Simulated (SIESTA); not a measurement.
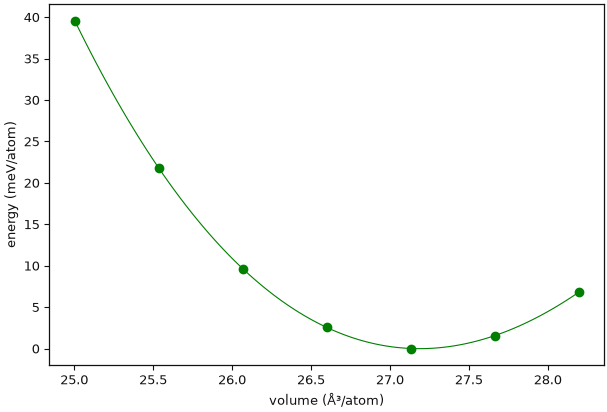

The figure shows the energy against volume for SbAs, space group R3m (No. 160).

The given structure:
```
Sb As
1.0
     2.03271    1.17359    3.71659
    -2.03271    1.17359    3.71659
     0.00000   -2.34718    3.71659
Sb As
1 1
Direct
  0.77090 0.77090 0.77090
  0.22910 0.22910 0.22910
```

Computed with SIESTA 5.4.2: DFT in numerical atomic orbitals with pseudopotentials, no spin polarisation; energies at scaled volumes of the given cell, shape and fractions fixed, counted from the fit's minimum, third-order Birch-Murnaghan fit. Level: BLYP with D3(BJ).

k mesh 8×8×8; occupations Fermi–Dirac; smearing width 0.05 eV; potentials PseudoDojo 0.4 standard, converted to PSML; program settings basis DZP, mesh cutoff 500 Ry.

> What equilibrium volume and bulk modulus follow from the curve?

A third-order Birch–Murnaghan fit gives V0 = 27.19 Å³/atom, B0 = 62.2 GPa and B′ = 4.4.

Note: shape and atomic fractions are frozen while scaling, which makes layered, chain and framework solids too stiff.

The BLYP+D3(BJ) equation of state behind this (2 atoms in its input) took 3.2 min (wall time) on one thread of Arm Neoverse V1. The host was shared with other jobs, which can slow a run.
